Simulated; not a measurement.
# Molecular dynamics, with input and output: C2H7BClN

C2H7BClN, computed with RKS revPBE-d3bjatm/def2-SVP.

The geometry comes from this level: PBE0-D4/def2-TZVP. Figures and captions count atoms from 1; the log counts them from 0 in places.

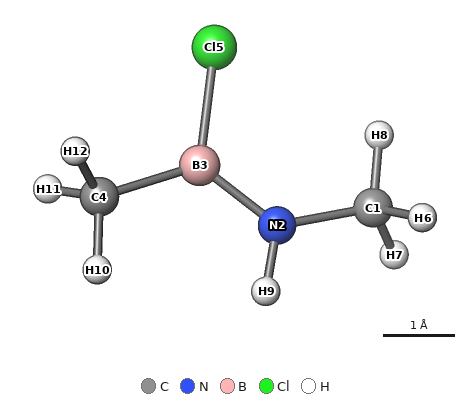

**Figure 1.** The input geometry (ball-and-stick view, seen at a tilt; atoms are numbered from 1 in the order of the input).

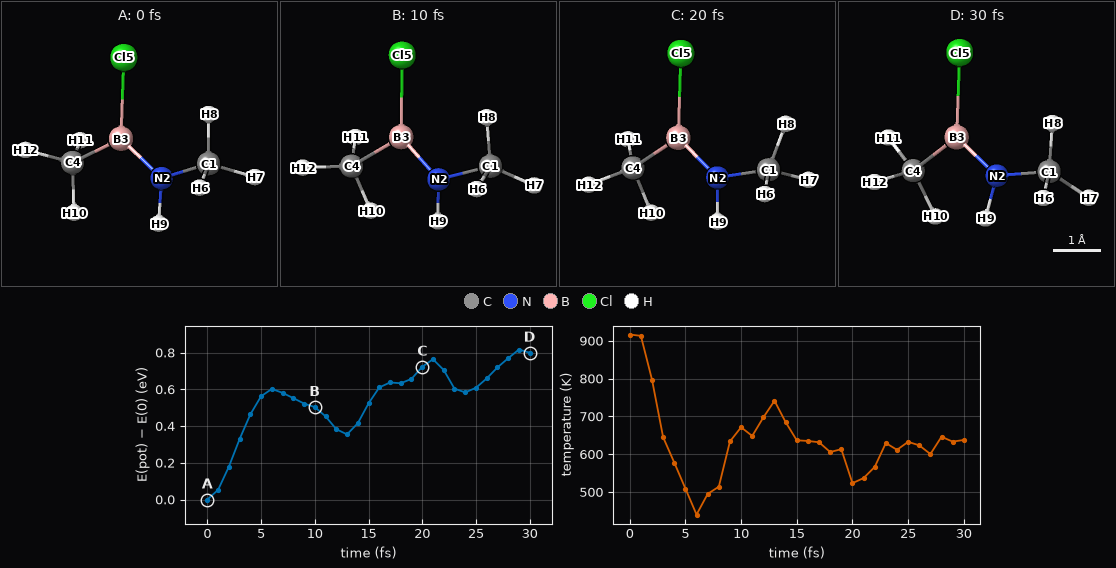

**Figure 2.** Frames of the molecular dynamics (ball-and-stick, seen at a tilt) above the curves, on which the letters mark them. The trajectory kept here has 31 frames over 30 fs. The temperature starts at 917 K, ranges from 441 to 917 K and averages 610 K over the second half. The potential energy ends 0.800 eV above its first value. After an unweighted best fit of the last frame on the first, the root-mean-square displacement is 0.37 Å.

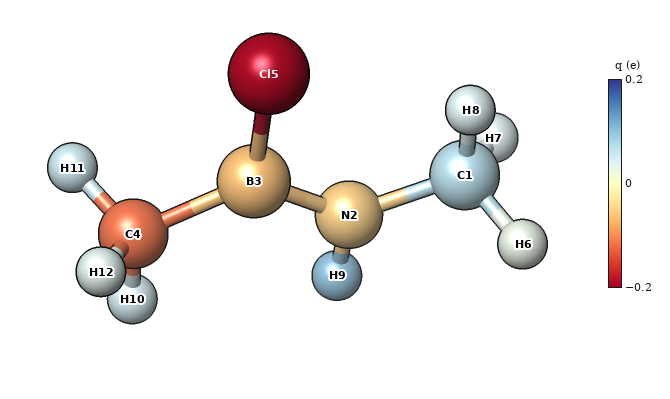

**Figure 3.** Mulliken charges, as the colour of each atom (ball-and-stick view, seen at a tilt; atoms are numbered from 1 in the order of the input). By element: C −0.12 to +0.07, N −0.06, B −0.06, Cl −0.19 and H +0.03 to +0.11 e.

The input that produced these results follows, with the program's output.

Input
```yaml
crystal:
  periodic: [false, false, false]
  atoms:
    - {symbol: C, position_ang: [-1.556678, 0.765015, -0.933379]}
    - {symbol: N, position_ang: [-0.561303, -0.131236, -0.395072]}
    - {symbol: B, position_ang: [0.550409, 0.152507, 0.388223]}
    - {symbol: C, position_ang: [1.536610, -0.954134, 0.891822]}
    - {symbol: Cl, position_ang: [0.875350, 1.850161, 0.844488]}
    - {symbol: H, position_ang: [-1.581245, 0.720166, -2.026119]}
    - {symbol: H, position_ang: [-2.554848, 0.521581, -0.557614]}
    - {symbol: H, position_ang: [-1.320343, 1.785720, -0.638577]}
    - {symbol: H, position_ang: [-0.708774, -1.100226, -0.630129]}
    - {symbol: H, position_ang: [1.260923, -1.959044, 0.561488]}
    - {symbol: H, position_ang: [1.583694, -0.956793, 1.984740]}
    - {symbol: H, position_ang: [2.553206, -0.748916, 0.543928]}
basis:
  gaussian: {orbitals: def2-SVP}
hamiltonian: {xc: {name: revPBE}, dispersion: d3bjatm}
md: {timestep: 1 fs, n_steps: 30, ensemble: nvt_langevin, temperature: 1000, initial_velocities: maxwell_boltzmann, friction: 0.01, seed: 822}
```

Run as:
```bash
dft run in.yaml --threads 4 --pin off --events-out ev --progress --plain --max-ram 10444MiB
```

The program's output
```
Functional definition: revPBE
  name "revPBE"
  cite "Zhang & Yang, Phys. Rev. Lett. 80, 890 (1998) doi:10.1103/PhysRevLett.80.890"
  cite "Perdew, Burke & Ernzerhof, Phys. Rev. Lett. 77, 3865 (1996) doi:10.1103/PhysRevLett.77.3865"
  parameter kappa = 1.245
  parameter beta = 0.06672455060314922
  exchange = pbe_x(kappa = kappa, mu = beta*pi^2/3)
  correlation = pbe_c(beta = beta)
1243 factors; their error is unknown
mean field evaluation 1: about -16856.4094 eV, gradient 7.3e1 eV
mean field evaluation 2: about -16832.0662 eV, gradient 1.2e2 eV
mean field evaluation 4: about -16869.0162 eV, gradient 8.0e0 eV
mean field evaluation 8: about -16869.1560 eV, gradient 1.7e-1 eV
mean field evaluation 16: about -16869.1008 eV, gradient 2.4e-4 eV
mean field -16869.10076797 eV, -619.9280189359 hartree, gradient 5.5e-5 eV, S^2 0.000000; 0 other end points of the search recorded, 0 dependent functions left out
the calculation of the forces begins
reference -16869.10081050 eV, -619.9280204987 hartree; 24, 24 occupied and 85, 85 virtual orbitals, 1243 factors
md step     0: t =     0.00 fs  T =   916.7 K  F+E_penalty+E_count = -16869.72689613 eV  E_kin = 1.421860 eV  (28 SCF iters)
these checks for a lower state are left out or cut short: starts, cluster_reference, orbital_swaps, neighbouring_geometries, increment
1243 factors; their error is unknown
mean field -16869.04809907 eV, -619.9260833893 hartree, gradient 1.7e-5 eV, S^2 0.000000; 0 other end points of the search recorded, 0 dependent functions left out
the calculation of the forces begins
reference -16869.04814138 eV, -619.9260849443 hartree; 24, 24 occupied and 85, 85 virtual orbitals, 1243 factors
md step     1: t =     1.00 fs  T =   913.1 K  F+E_penalty+E_count = -16869.67412666 eV  E_kin = 1.416301 eV  (30 SCF iters, 3 dispersion substeps)
[... from here on the SCF iterations and repeated set-up lines of each step are left out, up to the last step ...]
md step     2: t =     2.00 fs  T =   797.2 K  F+E_penalty+E_count = -16869.54833389 eV  E_kin = 1.236513 eV  (31 SCF iters, 3 dispersion substeps)
md step     3: t =     3.00 fs  T =   645.0 K  F+E_penalty+E_count = -16869.39780204 eV  E_kin = 1.000441 eV  (30 SCF iters, 3 dispersion substeps)
md step     4: t =     4.00 fs  T =   577.9 K  F+E_penalty+E_count = -16869.26320394 eV  E_kin = 0.896419 eV  (31 SCF iters, 3 dispersion substeps)
md step     5: t =     5.00 fs  T =   509.3 K  F+E_penalty+E_count = -16869.16456106 eV  E_kin = 0.789942 eV  (31 SCF iters, 3 dispersion substeps)
md step     6: t =     6.00 fs  T =   440.5 K  F+E_penalty+E_count = -16869.12456001 eV  E_kin = 0.683317 eV  (31 SCF iters, 3 dispersion substeps)
md step     7: t =     7.00 fs  T =   495.1 K  F+E_penalty+E_count = -16869.14573195 eV  E_kin = 0.768019 eV  (31 SCF iters, 3 dispersion substeps)
md step     8: t =     8.00 fs  T =   514.3 K  F+E_penalty+E_count = -16869.17458246 eV  E_kin = 0.797755 eV  (30 SCF iters, 3 dispersion substeps)
md step     9: t =     9.00 fs  T =   633.9 K  F+E_penalty+E_count = -16869.20407787 eV  E_kin = 0.983235 eV  (30 SCF iters, 3 dispersion substeps)
md step    10: t =    10.00 fs  T =   671.4 K  F+E_penalty+E_count = -16869.22341277 eV  E_kin = 1.041478 eV  (31 SCF iters, 3 dispersion substeps)
md step    11: t =    11.00 fs  T =   648.4 K  F+E_penalty+E_count = -16869.27342433 eV  E_kin = 1.005783 eV  (30 SCF iters, 3 dispersion substeps)
md step    12: t =    12.00 fs  T =   697.5 K  F+E_penalty+E_count = -16869.34368063 eV  E_kin = 1.081829 eV  (31 SCF iters, 3 dispersion substeps)
md step    13: t =    13.00 fs  T =   741.4 K  F+E_penalty+E_count = -16869.37192985 eV  E_kin = 1.150054 eV  (31 SCF iters, 3 dispersion substeps)
md step    14: t =    14.00 fs  T =   685.0 K  F+E_penalty+E_count = -16869.31155630 eV  E_kin = 1.062446 eV  (30 SCF iters, 3 dispersion substeps)
md step    15: t =    15.00 fs  T =   636.9 K  F+E_penalty+E_count = -16869.20342564 eV  E_kin = 0.987918 eV  (31 SCF iters, 3 dispersion substeps)
md step    16: t =    16.00 fs  T =   635.2 K  F+E_penalty+E_count = -16869.11635981 eV  E_kin = 0.985235 eV  (31 SCF iters, 3 dispersion substeps)
md step    17: t =    17.00 fs  T =   631.7 K  F+E_penalty+E_count = -16869.08928718 eV  E_kin = 0.979872 eV  (31 SCF iters, 3 dispersion substeps)
md step    18: t =    18.00 fs  T =   605.9 K  F+E_penalty+E_count = -16869.09349152 eV  E_kin = 0.939850 eV  (30 SCF iters, 3 dispersion substeps)
md step    19: t =    19.00 fs  T =   613.4 K  F+E_penalty+E_count = -16869.06985080 eV  E_kin = 0.951467 eV  (29 SCF iters, 3 dispersion substeps)
md step    20: t =    20.00 fs  T =   523.6 K  F+E_penalty+E_count = -16869.00371769 eV  E_kin = 0.812123 eV  (29 SCF iters, 3 dispersion substeps)
md step    21: t =    21.00 fs  T =   537.0 K  F+E_penalty+E_count = -16868.96275848 eV  E_kin = 0.832995 eV  (30 SCF iters, 3 dispersion substeps)
md step    22: t =    22.00 fs  T =   566.5 K  F+E_penalty+E_count = -16869.02146461 eV  E_kin = 0.878684 eV  (31 SCF iters, 3 dispersion substeps)
md step    23: t =    23.00 fs  T =   629.7 K  F+E_penalty+E_count = -16869.12291969 eV  E_kin = 0.976727 eV  (31 SCF iters, 3 dispersion substeps)
md step    24: t =    24.00 fs  T =   611.7 K  F+E_penalty+E_count = -16869.14342171 eV  E_kin = 0.948841 eV  (30 SCF iters, 3 dispersion substeps)
md step    25: t =    25.00 fs  T =   632.8 K  F+E_penalty+E_count = -16869.11819675 eV  E_kin = 0.981587 eV  (31 SCF iters, 3 dispersion substeps)
md step    26: t =    26.00 fs  T =   623.6 K  F+E_penalty+E_count = -16869.06727902 eV  E_kin = 0.967260 eV  (30 SCF iters, 3 dispersion substeps)
md step    27: t =    27.00 fs  T =   600.6 K  F+E_penalty+E_count = -16869.00730130 eV  E_kin = 0.931526 eV  (29 SCF iters, 3 dispersion substeps)
md step    28: t =    28.00 fs  T =   646.3 K  F+E_penalty+E_count = -16868.95733086 eV  E_kin = 1.002517 eV  (31 SCF iters, 3 dispersion substeps)
md step    29: t =    29.00 fs  T =   633.4 K  F+E_penalty+E_count = -16868.90979872 eV  E_kin = 0.982472 eV  (31 SCF iters, 3 dispersion substeps)
these checks for a lower state are left out or cut short: starts, cluster_reference, orbital_swaps, neighbouring_geometries, increment
1243 factors; their error is unknown
mean field -16868.32113123 eV, -619.8993678141 hartree, gradient 1.6e-5 eV, S^2 0.000000; 0 other end points of the search recorded, 0 dependent functions left out
the calculation of the forces begins
reference -16868.32117411 eV, -619.8993693899 hartree; 24, 24 occupied and 85, 85 virtual orbitals, 1243 factors
1243 factors; their error is unknown
mean field evaluation 256: about -16868.2128 eV, gradient 8.5e0 eV
mean field -16868.32113123 eV, -619.8993678141 hartree, gradient 1.9e-5 eV, S^2 0.000000; 1 other end points of the search recorded, 0 dependent functions left out
the calculation of the forces begins
reference -16868.32117411 eV, -619.8993693899 hartree; 24, 24 occupied and 85, 85 virtual orbitals, 1243 factors
md step    30: t =    30.00 fs  T =   637.8 K  F+E_penalty+E_count = -16868.92733374 eV  E_kin = 0.989347 eV  (30 SCF iters, 3 dispersion substeps)
Total energy: -16868.92737662 eV, -619.9216469213 hartree
Atom 0 at    -1.736606     0.778913    -0.786043 Å, force    -0.873598    -1.336802    -1.199903 eV/Å
Atom 1 at    -0.611086     0.017361    -0.344370 Å, force     0.751927     0.364466    -0.098270 eV/Å
Atom 2 at     0.579896     0.179369     0.363046 Å, force     0.296529     0.584027     1.319833 eV/Å
Atom 3 at     1.334020    -1.184554     0.862296 Å, force    -0.581102     0.789146     1.022744 eV/Å
Atom 4 at     1.136604     1.909445     0.749460 Å, force    -0.159116    -0.970055    -0.161375 eV/Å
Atom 5 at    -1.958351     0.687726    -1.918331 Å, force     0.507989     0.023644     1.032841 eV/Å
Atom 6 at    -2.657523     0.302824    -0.294198 Å, force     0.520334     1.275208    -0.178623 eV/Å
Atom 7 at    -1.454845     1.800027    -0.600561 Å, force    -0.665704     1.255837     0.500445 eV/Å
Atom 8 at    -0.688366    -0.938596    -0.547888 Å, force    -0.596346    -2.185065    -0.463346 eV/Å
Atom 9 at     0.595637    -2.086312     1.010994 Å, force     1.374480     1.395291     0.086812 eV/Å
Atom 10 at     2.183451    -1.032486     1.623605 Å, force    -1.466682    -0.292280    -0.230443 eV/Å
Atom 11 at     1.936458    -1.360311     0.001646 Å, force     0.891288    -0.903415    -1.630714 eV/Å
Dipole moment:    -0.354076    -0.403803    -0.279227 e Å
```

Trajectory as extended XYZ (Å, eV, eV/Å), 8 of the 31 frames kept, from step=0 to step=30
```
12
Properties=species:S:1:pos:R:3:forces:R:3 step=0 time_fs=0.0 energy=-16869.72690 temperature=916.7
C    -1.5567    0.7650   -0.9334    0.1264  -0.1653   0.0602
N    -0.5613   -0.1312   -0.3951   -0.2104   0.2136  -0.1111
B     0.5504    0.1525    0.3882    0.3319   0.0709   0.2307
C     1.5366   -0.9541    0.8918   -0.1344   0.0467  -0.0840
Cl    0.8753    1.8502    0.8445    0.0768   0.4438   0.1144
H    -1.5812    0.7202   -2.0261   -0.0593  -0.0001  -0.5982
H    -2.5548    0.5216   -0.5576   -0.5677  -0.1042   0.1683
H    -1.3203    1.7857   -0.6386    0.1148   0.5458   0.1508
H    -0.7088   -1.1002   -0.6301   -0.1036  -0.6386  -0.1582
H     1.2609   -1.9590    0.5615   -0.1251  -0.5193  -0.1586
H     1.5837   -0.9568    1.9847    0.0325   0.0015   0.5539
H     2.5532   -0.7489    0.5439    0.5180   0.1052  -0.1681
12
Properties=species:S:1:pos:R:3:forces:R:3 step=4 time_fs=4.0 energy=-16869.26320 temperature=577.9
C    -1.6029    0.7514   -0.8763   -0.3598   0.1991  -1.8104
N    -0.5574   -0.1233   -0.4094   -1.4546  -0.8647   0.1680
B     0.5171    0.1711    0.4035    1.9555  -0.5147   0.3110
C     1.5294   -0.9977    0.8631   -0.5304  -0.0717  -0.6406
Cl    0.9095    1.8614    0.8334   -0.0545   0.3590   0.0997
H    -1.5949    0.7049   -2.0123   -0.0675   0.1245   0.4706
H    -2.7148    0.4244   -0.6524    1.7900   0.9014   0.4691
H    -1.1772    1.7732   -0.6512   -1.3763  -0.2672   0.2236
H    -0.7685   -1.1127   -0.5521    0.2147  -0.1247  -0.1007
H     1.0169   -1.9893    0.6209    0.9362   0.5772   0.2433
H     1.6670   -0.9059    1.9386   -0.1728  -0.1851   0.9142
H     2.6051   -0.9216    0.5148   -0.8805  -0.1332  -0.3478
12
Properties=species:S:1:pos:R:3:forces:R:3 step=9 time_fs=9.0 energy=-16869.20408 temperature=633.9
C    -1.6580    0.7477   -0.8292    2.1478  -0.0845  -2.7950
N    -0.5715   -0.1180   -0.4247   -0.0458  -0.1174   1.7809
B     0.5293    0.1745    0.4208    1.0479  -0.4180  -0.8027
C     1.5128   -1.0425    0.8380   -2.0919   1.1678   2.2822
Cl    0.9542    1.8790    0.8245   -0.1612  -0.0523   0.0240
H    -1.6256    0.6939   -1.9512   -0.3602   0.1468  -0.0121
H    -2.6690    0.4581   -0.6150   -0.9877  -0.0672   1.1410
H    -1.2789    1.7572   -0.6678   -0.7204   0.7046   0.6829
H    -0.7627   -1.1135   -0.4549   -0.1532  -0.4059  -0.3768
H     0.8763   -1.9372    0.7351    0.3927  -0.5668  -0.0501
H     1.7165   -0.9060    1.9575   -0.2408  -0.2553  -0.8089
H     2.4891   -1.1455    0.4257    1.1728  -0.0517  -1.0654
12
Properties=species:S:1:pos:R:3:forces:R:3 step=13 time_fs=13.0 energy=-16869.37193 temperature=741.4
C    -1.6756    0.7415   -0.8222   -0.3241   1.3725   0.4048
N    -0.5803   -0.1086   -0.4206    0.6762   0.1605   2.0849
B     0.5588    0.1748    0.4226   -0.1786  -0.1135  -1.3864
C     1.4809   -1.0573    0.8329    0.2642  -0.0084  -0.3887
Cl    0.9949    1.8937    0.8146   -0.1836  -0.4333  -0.0521
H    -1.6975    0.6823   -1.8986   -0.6355   0.0313  -1.2225
H    -2.7040    0.4908   -0.4015    0.8559  -0.0487  -0.1732
H    -1.4838    1.8518   -0.6108    0.0445  -1.1901   0.1261
H    -0.8071   -1.1081   -0.4100   -0.0166   0.0585  -0.3558
H     0.8396   -1.9470    0.8541   -0.1427  -0.6030  -0.4062
H     1.7144   -0.9578    1.8876    0.6983   0.2504   0.8252
H     2.4402   -1.2989    0.2474   -1.0580   0.5238   0.5440
12
Properties=species:S:1:pos:R:3:forces:R:3 step=17 time_fs=17.0 energy=-16869.08929 temperature=631.7
C    -1.6807    0.7495   -0.8323   -2.3640   0.6691   0.5847
N    -0.5898   -0.0828   -0.3874    0.0407  -0.5032   0.7063
B     0.5682    0.1646    0.4170   -0.5537   0.6309  -1.1638
C     1.4487   -1.0641    0.8144   -0.9731  -2.6735   1.7860
Cl    1.0274    1.9045    0.8045   -0.2252  -0.8287  -0.1221
H    -1.8437    0.7112   -1.9687   -0.1142  -0.1825   1.1592
H    -2.6578    0.5104   -0.1942    1.1814  -0.2913  -1.5484
H    -1.6895    1.8338   -0.5451    1.1932  -0.2918  -0.2108
H    -0.8667   -1.0932   -0.4432    0.5046   0.9240  -0.0783
H     0.7723   -2.0574    0.9222    0.9260   1.7761  -0.5395
H     1.7674   -0.9966    1.9014    0.4166   0.2195  -0.8403
H     2.2770   -1.4088    0.1477   -0.0323   0.5513   0.2672
12
Properties=species:S:1:pos:R:3:forces:R:3 step=21 time_fs=21.0 energy=-16868.96276 temperature=537.0
C    -1.7056    0.7517   -0.8347    1.2839   0.1765  -0.7382
N    -0.5922   -0.0565   -0.3504    0.0318   1.4376  -0.6162
B     0.5689    0.1547    0.3990    0.1605   1.0201  -0.2807
C     1.4080   -1.1024    0.8189    0.3150   0.0224   1.1110
Cl    1.0597    1.9123    0.7859   -0.2600  -1.1020  -0.1669
H    -1.9386    0.7314   -1.9342    0.1152  -0.3941   0.5854
H    -2.4564    0.4772   -0.1752   -3.0801  -1.4808   0.7786
H    -1.7448    1.7638   -0.5059    1.2873   1.8663   0.0522
H    -0.8610   -1.0000   -0.4972    0.0388  -1.5649  -0.0838
H     0.8088   -2.0023    0.9213   -1.0102  -0.5350   0.1513
H     1.8752   -0.9970    1.8277    0.2766   0.1256  -0.4127
H     2.1250   -1.4741    0.0841    0.8412   0.4282  -0.3799
12
Properties=species:S:1:pos:R:3:forces:R:3 step=26 time_fs=26.0 energy=-16869.06728 temperature=623.6
C    -1.7269    0.7592   -0.8292   -1.0256   1.2282   3.6036
N    -0.5969   -0.0064   -0.3346   -1.1463  -2.2917  -2.0694
B     0.5660    0.1619    0.3816    1.1013   0.6546   0.8574
C     1.3671   -1.1582    0.8507    0.3741  -0.2194  -1.5992
Cl    1.1018    1.9140    0.7639   -0.2405  -1.1243  -0.1522
H    -1.9898    0.7289   -1.8922    0.2474  -0.3564  -0.4630
H    -2.5876    0.2758   -0.1505    0.7266   1.4209  -1.6411
H    -1.5765    1.8715   -0.5031   -0.3790  -1.5222  -0.5252
H    -0.8189   -1.0227   -0.5619    0.6175   1.2048   0.5257
H     0.6842   -2.0704    0.9205    0.5870   0.8380   0.5036
H     2.0763   -0.9924    1.6797   -0.3319  -0.2271   0.4173
H     2.0689   -1.4608   -0.0074   -0.5305   0.3946   0.5424
12
Properties=species:S:1:pos:R:3:forces:R:3 step=30 time_fs=30.0 energy=-16868.92733 temperature=637.8
C    -1.7366    0.7789   -0.7860   -0.8736  -1.3368  -1.1999
N    -0.6111    0.0174   -0.3444    0.7519   0.3645  -0.0983
B     0.5799    0.1794    0.3630    0.2965   0.5840   1.3198
C     1.3340   -1.1846    0.8623   -0.5811   0.7891   1.0227
Cl    1.1366    1.9094    0.7495   -0.1591  -0.9701  -0.1614
H    -1.9584    0.6877   -1.9183    0.5080   0.0236   1.0328
H    -2.6575    0.3028   -0.2942    0.5203   1.2752  -0.1786
H    -1.4548    1.8000   -0.6006   -0.6657   1.2558   0.5004
H    -0.6884   -0.9386   -0.5479   -0.5963  -2.1851  -0.4633
H     0.5956   -2.0863    1.0110    1.3745   1.3953   0.0868
H     2.1835   -1.0325    1.6236   -1.4667  -0.2923  -0.2304
H     1.9365   -1.3603    0.0016    0.8913  -0.9034  -1.6307
```

Summary

- outcome: finished
- mean temperature over the second half: 610 K
- trajectory: 30 steps, 30 fs
- ensemble: nvt_langevin
- temperature in the input: 1000 K
- time step: 1 fs
- potential energy (last step): −16868.9274 eV
- mean-field energy (last step): −16868.3212 eV
- dispersion energy (last step): −0.6062 eV
- SCF solution under orbital rotations (last step): stable
- largest force (length of the vector) (last step): 2.312 eV/Å
- dipole moment (last step): 2.91 D
- hardware: 4 threads of Arm Neoverse V2, 23 GiB of memory available, shared host
- wall time: 31 s (CPU time 1.9 min)
- peak memory: 0.57 GiB

Remarks

So short a trajectory is not equilibrated. The logged temperature at the start can lie below the typed one, since it is counted over all degrees of freedom. The mean temperature stays far from the 1000 K of the thermostat over the second half: the run isn't equilibrated.
